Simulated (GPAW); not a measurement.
**SiO$_{2}$: density, localisation and related maps**

```xyz
9
Lattice="4.9166 0.0000 0.0000 -2.4583 4.2579 0.0000 0.0000 0.0000 5.4316" Properties=species:S:1:pos:R:3 pbc="T T T"
Si    2.3049    0.0000    3.6211
Si    1.3058    2.2618    0.0000
Si   -1.1524    1.9961    1.8105
O     3.2408    0.6154    2.4561
O     2.7632    2.4989    0.6455
O     1.3708    1.1435    4.2666
O     0.3049    1.7589    1.1650
O     0.7826    3.6424    4.7861
O    -1.0874    3.1144    2.9756
```

Space group P3₂21; a structure from a database of computed crystals, not necessarily the ambient phase; not relaxed (largest force 0.5 eV/Å); computed pressure about 8 GPa in this cell.

Method: Kohn-Sham DFT of a periodic cell, BP86, PAW data sets made by gpaw-setup for the functional (GPAW).

Core electrons are frozen (PAW), and the valence fields are smoothed inside the atomic spheres.

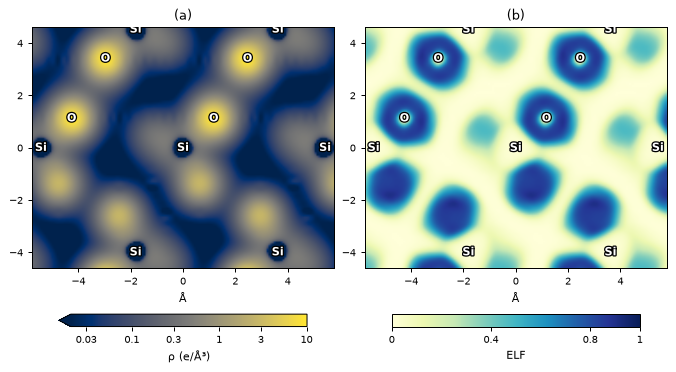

Figure 1. (a) valence pseudo-density; (b) electron localisation function on the (110) plane of the conventional cell.

> Read the bonding off the picture.

The plane passes through Si and O nuclei. Atoms just off the plane (O, 0.5 Å away) can leave unmarked features too. Si–O (1.62 Å): ρ is about 1.2 e/Å³ halfway; the ELF peaks at about 0.85 between the atoms, as expected for a polar covalent bond. The density dies away to nearly zero in the voids. The ELF also peaks beside O, away from the bonds: lone-pair regions.

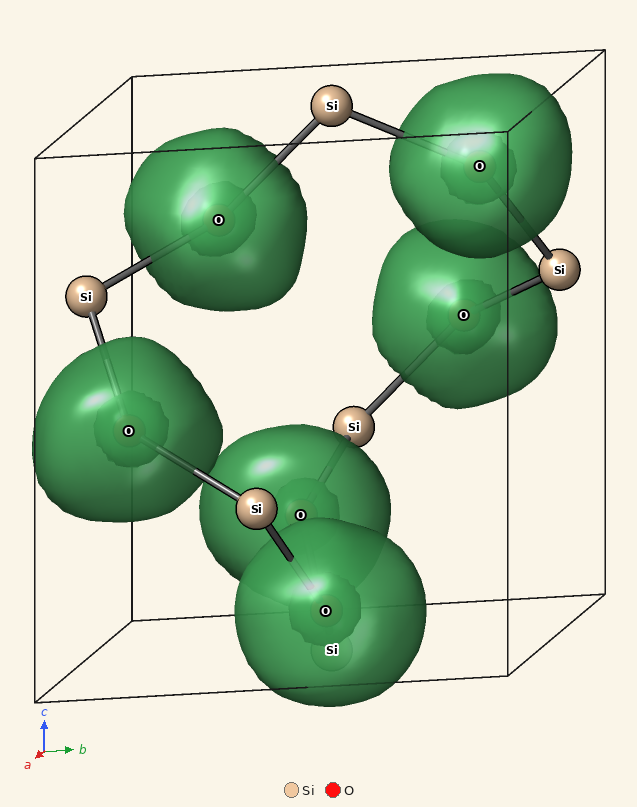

Figure 2. Isosurface of the electron localisation function at 0.7 (green), seen slightly off an axis. Core shells and regions of very low density are left out. Sticks mark near contacts.

> Describe the localisation domains.

The surface consists of six regions on O in which the atom's valence shell and bonds are merged, counted in one cell of 9 atoms. Any copies at cell faces, edges or corners count once. Along the contacts the grid gives the following. Si–O (1.61 Å): the ELF peaks at about 0.85 between the atoms (a short, strongly polar bond).

> Does the calculation make it a metal, or give it a gap?

It is gapped, with a Kohn–Sham gap of 6.0 eV on the k-point mesh (the band edges may lie off the mesh, which would make the gap smaller).

Time and hardware: a run of the GPAW calculation behind this (9 atoms in its input) took 50 s of wall time on one thread of Arm Neoverse V1. The host was shared with other jobs, which can slow a run.
